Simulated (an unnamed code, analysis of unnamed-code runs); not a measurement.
## Si_i (8-fold void) (+3) in a 72-atom cell of SiO2 (P3_221)

How does the lattice of SiO2 (P3_221) respond to Si_i (8-fold void) at charge +3, and which states lie at the filling edge? The model is a cell of 72 host atoms with 1 Si put in.

Calculated with the unnamed code; plane-wave PAW DFT, PBE; relaxation and single points of a defect supercell at fixed charge in a uniform background.

## (1) The structure

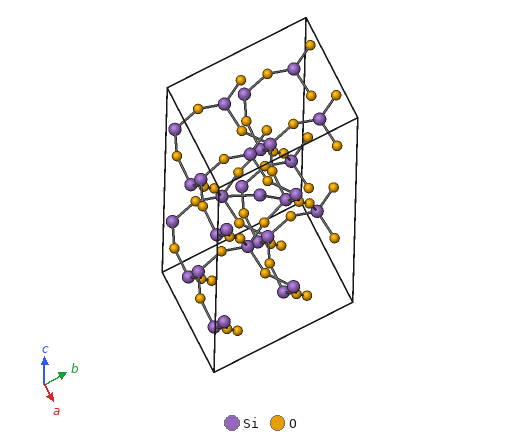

The starting structure, seen slightly off an axis (silicon purple, oxygen orange). Some periodic images of atoms are drawn too.

The cell holds 73 atoms: 25 Si and 48 O. Its edges and angles: a = 10.042 Å, b = 10.042 Å, c = 11.019 Å, α = 90.0°, β = 90.0°, γ = 120.0°. It derives from SiO2 (space group P3_221). Nearest the centre at fractional (1.000, 0.174, 0.417): Si73 at 0.00 Å, O15 at 2.35 Å, O45 at 2.35 Å, O59 at 2.35 Å, O7 at 2.35 Å, O53 at 2.38 Å, O4 at 2.38 Å, Si11 at 2.49 Å. The cell carries charge +3.

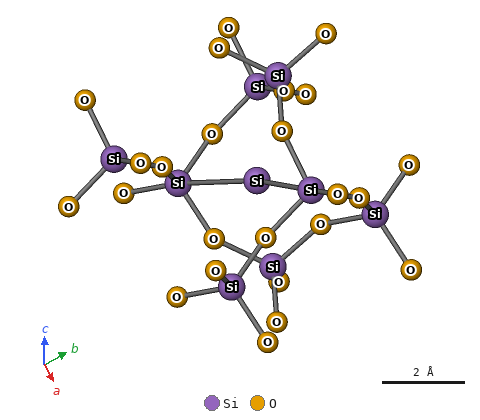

The atoms within 5 Å of the centre.

The host's dielectric constants go in as inputs: (2.49, 2.49, 2.52) for the electrons alone, (4.63, 4.63, 4.85) with the ions, from a response run on this crystal (DFPT, PBEsol) at that run's own cell.

The cell's shortest repeat is 10.0 Å.

Spin is on, and the cell's moment is fixed at 1 μB.

## (2) Relaxing the atoms, PBE

Random displacements of about 0.05 Å break the site symmetry at the start, so that the relaxation can reach a distorted minimum if there is one. Forces are taken at the zone centre alone. The cell holds 3 electrons fewer than the neutral one, with a uniform background that keeps it neutral on the whole. The electron count is odd, so at least one spin is unpaired; this run locks the moment at 1 μB.

qp3_M1.relax_smeared/input.yaml reads:

```yaml
crystal:
  lattice:
    - [10.04163817, 0.0, 0.0]
    - [-5.02081909, 8.69631375, 0.0]
    - [0.0, 0.0, 11.01854852]
  atoms:
    - { symbol: Si, position: [0.0, 0.23823734, 0.16666667] }
    - { symbol: Si, position: [0.26176266, 0.26176266, 0.0] }
    - { symbol: Si, position: [0.23823734, 0.0, 0.33333333] }
    - { symbol: O, position: [0.07929005, 0.3720686, 0.26942524] }
    - { symbol: O, position: [0.29277855, 0.42070995, 0.43609191] }
    - { symbol: O, position: [0.1279314, 0.20722145, 0.10275858] }
    - { symbol: O, position: [0.20722145, 0.1279314, 0.39724142] }
    - { symbol: O, position: [0.42070995, 0.29277855, 0.06390809] }
    - { symbol: O, position: [0.3720686, 0.07929005, 0.23057476] }
    - { symbol: Si, position: [0.0, 0.23823734, 0.66666667] }
    - { symbol: Si, position: [0.26176266, 0.26176266, 0.5] }
    - { symbol: Si, position: [0.23823734, 0.0, 0.83333333] }
    - { symbol: O, position: [0.07929005, 0.3720686, 0.76942524] }
    - { symbol: O, position: [0.29277855, 0.42070995, 0.93609191] }
    - { symbol: O, position: [0.1279314, 0.20722145, 0.60275858] }
    - { symbol: O, position: [0.20722145, 0.1279314, 0.89724142] }
    - { symbol: O, position: [0.42070995, 0.29277855, 0.56390809] }
    - { symbol: O, position: [0.3720686, 0.07929005, 0.73057476] }
    - { symbol: Si, position: [0.0, 0.73823734, 0.16666667] }
    - { symbol: Si, position: [0.26176266, 0.76176266, 0.0] }
    - { symbol: Si, position: [0.23823734, 0.5, 0.33333333] }
    - { symbol: O, position: [0.07929005, 0.8720686, 0.26942524] }
    - { symbol: O, position: [0.29277855, 0.92070995, 0.43609191] }
    - { symbol: O, position: [0.1279314, 0.70722145, 0.10275858] }
    - { symbol: O, position: [0.20722145, 0.6279314, 0.39724142] }
    - { symbol: O, position: [0.42070995, 0.79277855, 0.06390809] }
    - { symbol: O, position: [0.3720686, 0.57929005, 0.23057476] }
    - { symbol: Si, position: [0.0, 0.73823734, 0.66666667] }
    - { symbol: Si, position: [0.26176266, 0.76176266, 0.5] }
    - { symbol: Si, position: [0.23823734, 0.5, 0.83333333] }
    - { symbol: O, position: [0.07929005, 0.8720686, 0.76942524] }
    - { symbol: O, position: [0.29277855, 0.92070995, 0.93609191] }
    - { symbol: O, position: [0.1279314, 0.70722145, 0.60275858] }
    - { symbol: O, position: [0.20722145, 0.6279314, 0.89724142] }
    - { symbol: O, position: [0.42070995, 0.79277855, 0.56390809] }
    - { symbol: O, position: [0.3720686, 0.57929005, 0.73057476] }
    - { symbol: Si, position: [0.5, 0.23823734, 0.16666667] }
    - { symbol: Si, position: [0.76176266, 0.26176266, 0.0] }
    - { symbol: Si, position: [0.73823734, 0.0, 0.33333333] }
    - { symbol: O, position: [0.57929005, 0.3720686, 0.26942524] }
    - { symbol: O, position: [0.79277855, 0.42070995, 0.43609191] }
    - { symbol: O, position: [0.6279314, 0.20722145, 0.10275858] }
    - { symbol: O, position: [0.70722145, 0.1279314, 0.39724142] }
    - { symbol: O, position: [0.92070995, 0.29277855, 0.06390809] }
    - { symbol: O, position: [0.8720686, 0.07929005, 0.23057476] }
    - { symbol: Si, position: [0.5, 0.23823734, 0.66666667] }
    - { symbol: Si, position: [0.76176266, 0.26176266, 0.5] }
    - { symbol: Si, position: [0.73823734, 0.0, 0.83333333] }
    - { symbol: O, position: [0.57929005, 0.3720686, 0.76942524] }
    - { symbol: O, position: [0.79277855, 0.42070995, 0.93609191] }
    - { symbol: O, position: [0.6279314, 0.20722145, 0.60275858] }
    - { symbol: O, position: [0.70722145, 0.1279314, 0.89724142] }
    - { symbol: O, position: [0.92070995, 0.29277855, 0.56390809] }
    - { symbol: O, position: [0.8720686, 0.07929005, 0.73057476] }
    - { symbol: Si, position: [0.5, 0.73823734, 0.16666667] }
    - { symbol: Si, position: [0.76176266, 0.76176266, 0.0] }
    - { symbol: Si, position: [0.73823734, 0.5, 0.33333333] }
    - { symbol: O, position: [0.57929005, 0.8720686, 0.26942524] }
    - { symbol: O, position: [0.79277855, 0.92070995, 0.43609191] }
    - { symbol: O, position: [0.6279314, 0.70722145, 0.10275858] }
    - { symbol: O, position: [0.70722145, 0.6279314, 0.39724142] }
    - { symbol: O, position: [0.92070995, 0.79277855, 0.06390809] }
    - { symbol: O, position: [0.8720686, 0.57929005, 0.23057476] }
    - { symbol: Si, position: [0.5, 0.73823734, 0.66666667] }
    - { symbol: Si, position: [0.76176266, 0.76176266, 0.5] }
    - { symbol: Si, position: [0.73823734, 0.5, 0.83333333] }
    - { symbol: O, position: [0.57929005, 0.8720686, 0.76942524] }
    - { symbol: O, position: [0.79277855, 0.92070995, 0.93609191] }
    - { symbol: O, position: [0.6279314, 0.70722145, 0.60275858] }
    - { symbol: O, position: [0.70722145, 0.6279314, 0.89724142] }
    - { symbol: O, position: [0.92070995, 0.79277855, 0.56390809] }
    - { symbol: O, position: [0.8720686, 0.57929005, 0.73057476] }
    - { symbol: Si, position: [1.0, 0.173757, 0.416667] }
  host:
    repeats: [2, 2, 2]
    atoms:
      - { symbol: Si, position: [0.0, 0.47647467, 0.33333333] }
      - { symbol: Si, position: [0.52352533, 0.52352533, 0.0] }
      # ... 7 more atoms of the perfect host
total_charge: 3
basis:
  ecutwfc: 420
  xc_grid: 2
hamiltonian:
  xc: pbe
  pseudopotentials: { kind: paw, paw: { folder: soft_1 } }
kpoints:
  mp_grid: { grid: [1, 1, 1] }
magnetization:
  spin_polarized: true
  initial_magnetization: 1
  spin_locking: { lock_magnetization: hard }
scf:
  occupations: { method: fermi_dirac, width: 0.01 }
  max_iter: 80
output:
  forces: true
  charged_corrections:
    epsilon: [2.49, 2.49, 2.52]
    static_epsilon: [4.63, 4.63, 4.85]
    defect_position: [1.0, 0.173757, 0.416667]
relax:
  f_tol: 0.01
  max_steps: 80
  random_displacement: { amplitude: 0.05, seed: 2108 }
checkpoint:
  write: "../qp3_M1.relax_smeared.run"
  compress: false
  write_wavefunctions: true
  write_every: 100000
```

The run is started by

```sh
> dft run input.yaml --threads 4 --pin off --max-ram 11304MiB --backend cpu --events-out ev --progress --plain --runs-dir out
```

Numbers of over 12 decimals in the logs are rounded to 6 here.

What it wrote:

```text
[... repeated set-up lines and file paths are left out, and long positions are rounded to six places ...]
Engine: dft, aarch64-unknown-linux-gnu
Pseudopotentials: kind: paw
Pseudopotential: Si, paw, valence charge 4, recommended cutoff 420 eV (normal), soft_1/Si.paw
Pseudopotential: O, paw, valence charge 6, recommended cutoff 420 eV (normal), soft_1/O.paw
Functional definition: PBE
  parameter kappa = 0.804
  parameter beta = 0.066725
  exchange = pbe_x(kappa = kappa, mu = beta*pi^2/3)
  correlation = pbe_c(beta = beta)
Crystal: 73 atoms, lattice volume = 962.197 Å³
Basis set: ecut = 420 eV, 18793 PW (Γ), exchange–correlation on 144×144×150 points (8 copies of the dense FFT grid, shifted against one another)
Bands: 266, of which v1, the nominal top of the filled ones, is band 193 counted from 1 (192 counted from 0)
Symmetry: 1 space group operations
k-points: 1
Non-local potential: Si, projectors of the file, l = 0: 2, l = 1: 2, l = 2: 1
Non-local potential: O, projectors of the file, l = 0: 2, l = 1: 2, l = 2: 1
PAW form: soft (Blöchl's): semilocal exchange-correlation on the pseudo side does not see the compensation charge
PAW one-centre angular grid: Si, 110 points (default); XC on 64 Gauss nodes
PAW one-centre angular grid: O, 110 points (default); XC on 64 Gauss nodes
Initial density: superposition of atomic densities (chi_scale 0.1, normalization cell, long waves kept (reshape's long-wave potential 0.29 eV rms))
Starting moments: Σ|m| = 1 μB on 73 of 73 sites
Initial wavefunctions: pseudopotential atomic-orbital guess
Functional: x = pbe(κ = 0.804, μ = 0.219515), c = pbe(β = 0.066725)
SCF iter   1: F=—  HF=-43268.316053 eV  |F-HF|=—  |Δ(HF+E_count)|=         —  Δρ=7.16e-2 (↑7.08e-2 ↓7.16e-2)  dr2=1.80e2  dr2_m=1.16e-1  M=1.000 μB ∫|m|=1.037 μB  β_m=0.30  ethr=3.10e-3  ⟨swp⟩=6.0  Hψ=2374  notcnv=0  defer=94
preconditioner: auto → Resta (q_TF=auto, 2.342 Å⁻¹)  ε∞=2.8  [insulator: Δε(μ)=1.165 eV  Ē_g=17.669 eV  σ=0.010 eV  W_gap=1.00  n_scr=212 (ndim 8)  ℏωp=23.5 eV  f_vac=0.012  D(μ)=0.00/eV (n_scr^D=0)  ε∞_Penn≈2.8]
spin=Collinear: Resta preconditioning applied to the charge; magnetization (m = ρ↑ − ρ↓) channel mixes plain (no charge-response kernel on spin).
SCF iter   2: F=—  HF=-43225.960497 eV  |F-HF|=—  |Δ(HF+E_count)|=    4.24e1  Δρ=3.04e-2 (↑3.04e-2 ↓3.04e-2)  dr2=3.44e1  dr2_m=1.32e-1  M=1.000 μB ∫|m|=1.047 μB  β_m=0.40  ethr=3.10e-3  ⟨swp⟩=3.0  Hψ=1013  notcnv=0  defer=139
SCF iter   3: F=—  HF=-43218.701875 eV  |F-HF|=—  |Δ(HF+E_count)|=    7.26e0  Δρ=1.68e-2 (↑1.37e-2 ↓1.68e-2)  dr2=5.58e0  dr2_m=1.56e-1  M=1.000 μB ∫|m|=1.105 μB  β_m=0.50  ethr=3.10e-3  ⟨swp⟩=3.0  Hψ=956  notcnv=0  defer=138
SCF iter   4: F=—  HF=-43218.522752 eV  |F-HF|=—  |Δ(HF+E_count)|=   1.79e-1  Δρ=1.20e-2 (↑7.54e-3 ↓1.20e-2)  dr2=2.97e0  dr2_m=1.16e-1  M=1.000 μB ∫|m|=1.115 μB  β_m=0.50  ethr=1.45e-3  ⟨swp⟩=3.0  Hψ=700  notcnv=0  defer=138
SCF iter   5: F=—  HF=-43218.406036 eV  |F-HF|=—  |Δ(HF+E_count)|=   1.17e-1  Δρ=7.32e-3 (↑2.00e-3 ↓7.32e-3)  dr2=9.67e-1  dr2_m=1.10e-1  M=1.000 μB ∫|m|=1.132 μB  β_m=0.52  ethr=7.72e-4  ⟨swp⟩=2.0  Hψ=614  notcnv=0  defer=138
SCF iter   6: F=—  HF=-43218.485106 eV  |F-HF|=—  |Δ(HF+E_count)|=   7.91e-2  Δρ=9.04e-3 (↑2.14e-3 ↓9.04e-3)  dr2=1.54e0  dr2_m=1.34e-1  M=1.000 μB ∫|m|=1.141 μB  β_m=0.39  ethr=2.51e-4  ⟨swp⟩=3.0  Hψ=665  notcnv=0  defer=138
SCF iter   7: F=—  HF=-43218.422166 eV  |F-HF|=—  |Δ(HF+E_count)|=   6.29e-2  Δρ=5.11e-3 (↑8.96e-4 ↓5.11e-3)  dr2=4.49e-1  dr2_m=5.46e-2  M=1.000 μB ∫|m|=1.132 μB  β_m=0.57  ethr=2.51e-4  ⟨swp⟩=2.5  Hψ=619  notcnv=0  defer=138
SCF iter   8: F=—  HF=-43218.417284 eV  |F-HF|=—  |Δ(HF+E_count)|=   4.88e-3  Δρ=3.64e-3 (↑9.05e-4 ↓3.64e-3)  dr2=2.23e-1  dr2_m=2.27e-2  M=1.000 μB ∫|m|=1.108 μB  β_m=0.47  ethr=1.17e-4  ⟨swp⟩=2.0  Hψ=396  notcnv=0  defer=138
SCF iter   9: F=—  HF=-43218.408722 eV  |F-HF|=—  |Δ(HF+E_count)|=   8.56e-3  Δρ=1.47e-3 (↑3.94e-4 ↓1.47e-3)  dr2=3.28e-2  dr2_m=4.54e-3  M=1.000 μB ∫|m|=1.102 μB  β_m=0.52  ethr=5.79e-5  ⟨swp⟩=2.0  Hψ=614  notcnv=0  defer=138
SCF iter  10: F=—  HF=-43218.413230 eV  |F-HF|=—  |Δ(HF+E_count)|=   4.51e-3  Δρ=9.19e-4 (↑3.21e-4 ↓9.19e-4)  dr2=1.48e-2  dr2_m=1.46e-3  M=1.000 μB ∫|m|=1.101 μB  β_m=0.47  ethr=8.52e-6  ⟨swp⟩=2.0  Hψ=667  notcnv=0  defer=138
SCF iter  11: F=—  HF=-43218.415130 eV  |F-HF|=—  |Δ(HF+E_count)|=   1.90e-3  Δρ=1.06e-3 (↑2.04e-4 ↓1.06e-3)  dr2=1.86e-2  dr2_m=1.99e-3  M=1.000 μB ∫|m|=1.106 μB  β_m=0.36  ethr=3.83e-6  ⟨swp⟩=2.0  Hψ=698  notcnv=0  defer=138
SCF iter  12: F=—  HF=-43218.414286 eV  |F-HF|=—  |Δ(HF+E_count)|=   8.44e-4  Δρ=5.40e-4 (↑9.19e-5 ↓5.40e-4)  dr2=4.12e-3  dr2_m=5.93e-4  M=1.000 μB ∫|m|=1.104 μB  β_m=0.44  ethr=3.83e-6  ⟨swp⟩=1.0  Hψ=394  notcnv=0  defer=138
SCF iter  13: F=—  HF=-43218.414256 eV  |F-HF|=—  |Δ(HF+E_count)|=   2.99e-5  Δρ=1.31e-4 (↑4.41e-5 ↓1.31e-4)  dr2=2.72e-4  dr2_m=4.02e-5  M=1.000 μB ∫|m|=1.103 μB  β_m=0.50  ethr=1.07e-6  ⟨swp⟩=1.0  Hψ=394  notcnv=0  defer=138
SCF iter  14: F=—  HF=-43218.413680 eV  |F-HF|=—  |Δ(HF+E_count)|=   5.77e-4  Δρ=6.15e-5 (↑2.14e-5 ↓6.15e-5)  dr2=5.62e-5  dr2_m=8.28e-6  M=1.000 μB ∫|m|=1.103 μB  β_m=0.50  ethr=7.06e-8  ⟨swp⟩=2.5  Hψ=694  notcnv=0  defer=138
[...]
relax step   9: F+E_penalty+E_count = -43223.68436664 eV  Δ(F+E_penalty+E_count) = +2.012e-2 eV  max|allowed force component| = 4.141e-1 eV/Å  Δτ_max = 0.2000 Å  (8 SCF iters, dr2 threshold 6.56e-6 eV, rejected (line search))
relax step  10: F+E_penalty+E_count = -43223.71470140 eV  Δ(F+E_penalty+E_count) = -1.022e-2 eV  max|allowed force component| = 5.031e-1 eV/Å  Δτ_max = 0.1000 Å  (9 SCF iters, accepted)
relax step  11: F+E_penalty+E_count = -43223.73340814 eV  Δ(F+E_penalty+E_count) = -1.871e-2 eV  max|allowed force component| = 2.172e-1 eV/Å  Δτ_max = 0.0823 Å  (6 SCF iters, dr2 threshold 1.00e-4 eV, accepted)
relax step  12: F+E_penalty+E_count = -43223.73957520 eV  Δ(F+E_penalty+E_count) = -6.167e-3 eV  max|allowed force component| = 1.070e-1 eV/Å  Δτ_max = 0.0405 Å  (6 SCF iters, dr2 threshold 8.80e-6 eV, accepted)
relax step  13: F+E_penalty+E_count = -43223.74196202 eV  Δ(F+E_penalty+E_count) = -2.387e-3 eV  max|allowed force component| = 4.846e-2 eV/Å  Δτ_max = 0.0172 Å  (6 SCF iters, dr2 threshold 2.14e-6 eV, accepted)
relax step  14: F+E_penalty+E_count = -43223.74232818 eV  Δ(F+E_penalty+E_count) = -3.662e-4 eV  max|allowed force component| = 9.240e-3 eV/Å  Δτ_max = 0.0080 Å  (6 SCF iters, dr2 threshold 4.82e-7 eV, accepted)
[...]
relax step  15: F+E_penalty+E_count = -43223.74232825 eV  Δ(F+E_penalty+E_count) = -7.249e-8 eV  max|allowed force component| = 9.242e-3 eV/Å  Δτ_max = 0.0000 Å  (2 SCF iters, accepted)
NSCF: frozen V_eff on 1 k-points
the band table was solved once a step of the walk had ended and its energy, with any forces and stress, was formed, with the checks that follow a solve (2549 applications of the Hamiltonian). They found nothing against the state; [...]
SCF converged after 2 iterations
Magnetization: 1.0000 μB (193.0000 up, 192.0000 down)
Absolute magnetization: 1.0531 μB (∫|ρ↑−ρ↓|, with the PAW one-centre terms)
Spin contamination: 0.0024 ħ² per cell (⟨S²⟩ above its minimum at these occupations)
Per-site moments (μB) at R_I (Å): [(0.000102712, 0.660545), (-8.34575194433538e-7, 0.669263), (0.000672837, 0.655248), [... 70 left out ...]
Free energy (F): -43223.742328 eV
Harris-Foulkes:  -43223.742328 eV  (|F-HF|=2.47e-8)
Internal energy: -43223.742328 eV  (E = F + TS)
E sigma→0 (E₀):  -43223.742328 eV
Fermi energy:    4.042365 (↑ 5.317774, ↓ 3.569887) eV
--- Per-component energies (eV) ---
  E_band       = -1797.529787
  E_kinetic    = 9306.070217
  E_local      = -24159.633212  (includes V_loc(G=0)·N_el)
  E_nonlocal   = 3045.462374
  E_hartree    = 8884.806457
  E_xc         = -4844.648175
  E_vxc        = -5576.583397  (∫ρ·V_xc dr)
  E_paw        = -20648.510549  (= ΣΔE_a)
  E_vpaw       = -2182.497745  (= ΣTr[D̂ρ^β])
  E_aug_tail   = 0.039739  (compensation charges beyond the density's cutoff)
  E_ewald      = -14807.329180
  E_smearing   = -0.000000  (= −TS)
  E_closure    = 0.000000  (closes the sum)
  E_deformation_potential = 34.361886  (in the stress; not in F)
  Σ components = -43223.742328   (vs F -43223.742328, Δ=0.00e0)
--- Forces (eV/Å), atoms counted from 1 ---
  atom   1  Si    -0.00041663     0.00306078     0.00169816
  atom   2  Si    -0.00129228     0.00089841    -0.00121087
  [... 1 atom left out ...]
  atom   4  O     -0.00065733     0.00209956    -0.00168550
  atom   5  O     -0.00083070     0.00102726     0.00036337
  [... 1 atom left out ...]
  atom   7  O      0.00234660    -0.00413732     0.00131828
  [... 3 atoms left out ...]
  atom  11  Si    -0.00215245    -0.00170398     0.00371369
  [... 3 atoms left out ...]
  atom  15  O      0.00296075    -0.00274261    -0.00082439
  [... 23 atoms left out ...]
  atom  39  Si    -0.00391689     0.00242232     0.00427950
  [... 5 atoms left out ...]
  atom  45  O     -0.00019457    -0.00324041    -0.00108971
  [... 7 atoms left out ...]
  atom  53  O      0.00161923    -0.00157810     0.00159121
  [... 5 atoms left out ...]
  atom  59  O      0.00924212     0.00302274     0.00591256
  [... 13 atoms left out ...]
  atom  73  Si    -0.00256716     0.00548732     0.00146285
  max |Σ_I F_I| component: 2.75e-5 eV/Å
--- Charged-cell corrections in eV (Makov–Payne, q = +3.000 e, ε = [4.630, 4.630, 4.850]) ---
  F (periodic)     = -43223.742328  (uncorrected; the corrections below are reported, never added to it)
  E_corr1          = +3.965412  (monopole, q²α_M/2ε̄L, of the cell on which ε is isotropic)
  F Makov-Payne    = -43219.776917  (F + E_corr1; no measured alignment; for a localised charge, not one spread in a band: unchecked)
  no potential alignment in this run, which stands beside a crystal: run the host's input off dft write-host-input, and read the two finished runs by dft place-levels (neither reads a slab, a wire or a sheet, whose cell leaves a vacuum)
--- Band table (eV) ---
  k-point 0 ↑: bands = ["-18.9247", "-18.1165", "-17.5207", "-16.9803", [... 258 left out ...] "13.6848", "13.7008", "13.7437", "13.7747"]
  k-point 0 ↓: bands = ["-18.8333", "-18.0220", "-17.4409", "-16.9509", [... 258 left out ...] "13.6932", "13.7108", "13.7584", "13.7908"]
--- Relaxed structure (15 steps of the walk, 14 accepted, 0 SCFs on fresh bases) ---
  F+E_penalty+E_count = -43223.74232825 eV   max|allowed force component| = 9.242e-3 eV/Å
  atoms:
    - { symbol: Si, position: [0.004767, 0.247356, 0.162269] }
    - { symbol: Si, position: [0.260214, 0.261031, -0.004584] }
    [... 1 atom left out ...]
    - { symbol: O, position: [0.082098, 0.364322, 0.278063] }
    - { symbol: O, position: [0.304451, 0.423820, 0.435930] }
    [... 1 atom left out ...]
    - { symbol: O, position: [0.180979, 0.113266, 0.403075] }
    [... 3 atoms left out ...]
    - { symbol: Si, position: [0.276643, 0.272989, 0.503463] }
    [... 3 atoms left out ...]
    - { symbol: O, position: [0.095220, 0.187452, 0.572811] }
    [... 23 atoms left out ...]
    - { symbol: Si, position: [0.728306, 0.002795, 0.321581] }
    [... 5 atoms left out ...]
    - { symbol: O, position: [0.874171, 0.082889, 0.229446] }
    [... 7 atoms left out ...]
    - { symbol: O, position: [0.910552, 0.288040, 0.559285] }
    [... 5 atoms left out ...]
    - { symbol: O, position: [0.829145, 0.940098, 0.431226] }
    [... 13 atoms left out ...]
    - { symbol: Si, position: [1.004155, 0.104807, 0.429853] }
```

Run time: 3.1 min. Hardware: 4 threads of Arm Neoverse V1, shared host; peak memory 1.7 GiB.

[end of part 1 of 2]

[Logs are printed without paths, hosts, clocks, repeated set-up lines and the standing remarks that a program may print on its own settings, such as how far it seeks lower states.]

[Hosts, paths, dates, database ids (printed as entryN), source tags and the programs' standing remarks are cut or masked in the printed files.]

[A defect's name tells the site on which it was built; relaxed atoms can leave that site.]

[For some hosts the program warned that the k-mesh of the response run may be too coarse for force constants and the static dielectric constant; such warnings are not shown here.]
